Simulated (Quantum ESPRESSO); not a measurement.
# Structure of BeS

BeS (space group F4̄3m, No. 216), with a = 4.878 Å. The picture shows the structure after relaxing cell and atoms with PBE in Quantum ESPRESSO.

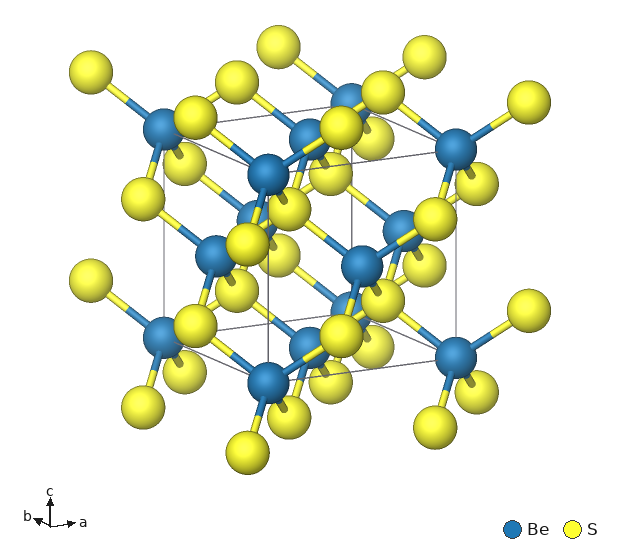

The frame is the conventional cell. Atoms beyond the cell are drawn where they complete the neighbours of those inside.

Each Be has four S neighbours, 2.11 Å away, at the corners of a regular tetrahedron. The BeS₄ tetrahedra share corners with one another. Each S is bound to four Be. The bonds link all atoms into one three-dimensional net.

With 4 formula units in a cell of 116.1 Å³ the density is 2.35 g/cm³.

Measured cost: 8.5 s on 8 MPI ranks of Arm Neoverse V1, shared host (Quantum ESPRESSO's pw.x, cell relaxation, PBE, BeS, 2 atoms, k-mesh 6×6×6, cutoff 884.4 eV).

[This study's Quantum ESPRESSO runs used version 7.5.]
